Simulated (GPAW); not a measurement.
# X-ray absorption near the Pd L₃ edge of BePd: what the core hole does

BePd, cubic, space group Pm3̄m (No. 221), a = 2.813 Å. Nearest to the absorbing atom are eight Be at 2.44 Å and six Pd at 2.81 Å. The Pd L₃ edge was computed with LDA in GPAW, from dipole transitions into the empty bands. Each line is drawn as a Gaussian of 2.25 eV full width that widens to 3.5 eV at 25 eV.

Both curves are for the same site and scaled to the same mean over the first 20 eV, so a change of the whole doesn't show. Each counts energy from its own Fermi level.

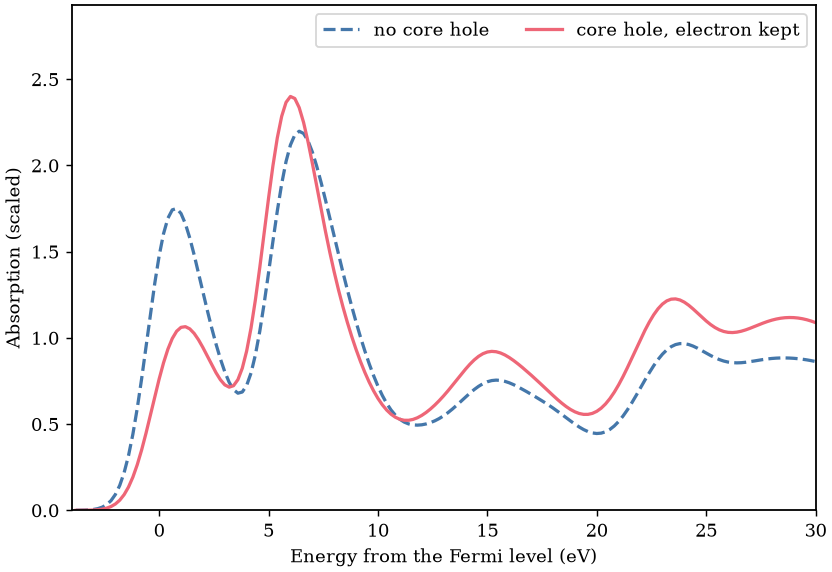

Point by point the curves differ by up to 32 % of the greatest height. In a metal the hole can pull levels below the Fermi level, where they fill and no longer absorb. Only the L₃ part is shown: the L₂ edge isn't added. The cell is small for a core hole: its images are 5.6 Å away.

Measured cost of the runs behind these results (GPAW, LDA, BePd, cutoff 430 eV), all on 4 MPI ranks of Intel Xeon Platinum 8488C (Sapphire Rapids), shared host:

| run | atoms | k-mesh | spectrum's k-mesh | empty bands | core hole | wall time |
| --- | --- | --- | --- | --- | --- | --- |
| SCF | 2 | 9×9×9 | – | – | – | 5.7 s |
| core-level spectrum | 2 | 12×12×12 | 9×9×9 | 22 | – | 8.2 s |
| core-level spectrum | 16 | 5×5×5 | 5×5×5 | 149 | XCH | 2 min |
